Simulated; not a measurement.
# How the atoms sit in AlAs

AlAs, hexagonal, space group P6₃mc (No. 186); a = 3.971 Å and c = 6.529 Å. The picture shows the structure after relaxing cell and atoms with LDA.

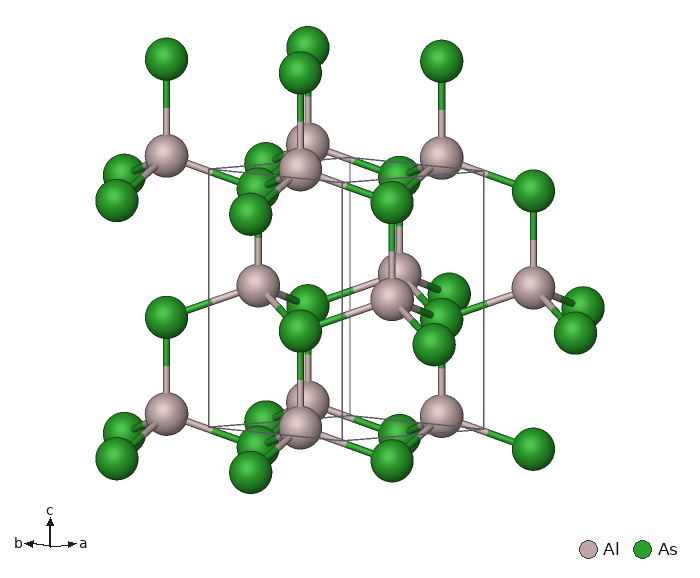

Thin lines mark the conventional cell. Atoms beyond the cell are drawn where they complete the neighbours of those inside.

Around each Al lie four As, at the corners of a tetrahedron, 2.43–2.44 Å away. The AlAs₄ tetrahedra share corners with one another. Each As is bound to four Al. Taken together, the bonds run through the whole crystal in three dimensions.

With 2 formula units in a cell of 89.2 Å³ the density is 3.80 g/cm³. AlAs normally takes another structure (F4̄3m).

Cost of the run (cell relaxation, LDA, AlAs, 4 atoms, k-mesh 9×9×4, cutoff 420 eV): 15 s of wall time on 2 threads of Arm Neoverse V2, shared host.
